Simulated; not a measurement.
# CdCl₂: crystal structure

CdCl₂, trigonal, space group R3̄m (No. 166), with a = 3.766 Å and c = 17.021 Å. The picture shows the structure after relaxing cell and atoms with LDA.

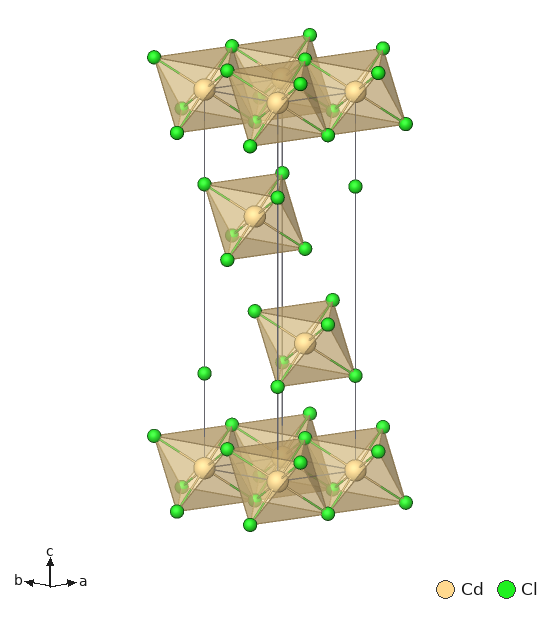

The Cd atoms sit inside the shaded polyhedra. Thin lines mark the conventional cell. Atoms beyond the cell are drawn where they complete the neighbours of those inside.

Around each Cd lie six Cl, at the corners of an octahedron, 2.59 Å away. The CdCl₆ octahedra share edges with one another. Each Cl is bound to three Cd. The bonds drawn link the atoms into layers; none run from one layer to the next.

With 3 formula units in a cell of 209.1 Å³ the density is 4.37 g/cm³.

Cost of the run (cell relaxation, LDA, CdCl2, 3 atoms, k-mesh 6×6×6, cutoff 420 eV): 3.1 s of wall time on 4 threads of Intel Xeon Platinum 8488C (Sapphire Rapids), shared host.
